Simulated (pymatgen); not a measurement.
# X-ray and neutron powder patterns of KNiIO₆

KNiIO₆ (space group P312, No. 149), a = 5.021 Å and c = 6.117 Å (computed by DFT). Both patterns were computed from this one structure by kinematic theory, for X-rays of 0.6199 Å and neutrons of 1 Å (nuclear scattering alone). The axis d doesn’t depend on the wavelength, so lines of the same planes stand at the same place.

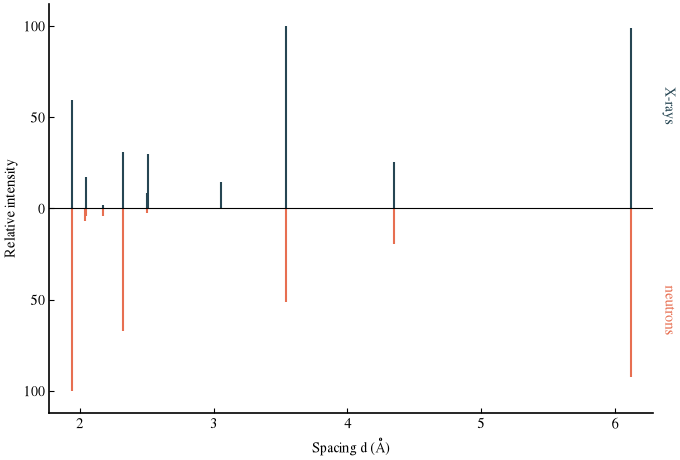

In the range that both cover, (101) (d = 3.544 Å) is the strongest line with X-rays and (21̄2) (d = 1.941 Å) with neutrons. (21̄2) goes from 59 % with X-rays to 100 % with neutrons. (101) goes from 100 % with X-rays to 51 % with neutrons. X-rays scatter from electrons, so I with 53 of them outweighs O with 8, and the atoms' scattering falls off towards small d. Neutrons scatter from nuclei, without such a fall-off, and with scattering lengths that have nothing to do with the number of electrons: 5.3 fm for I, 10.3 fm for Ni, 3.7 fm for K and 5.8 fm for O. Both patterns are scaled to their strongest line in the range shown; lines under about 2 % are missing. The run says nothing on whether this crystal structure is the stable one.

Measured cost of the runs behind these results (pymatgen, KNiIO6), all on 1 thread of Arm Neoverse V2, shared host:

| run | wall time |
| --- | --- |
| X-ray powder pattern | 1.1 s |
| neutron powder pattern | 1.1 s |
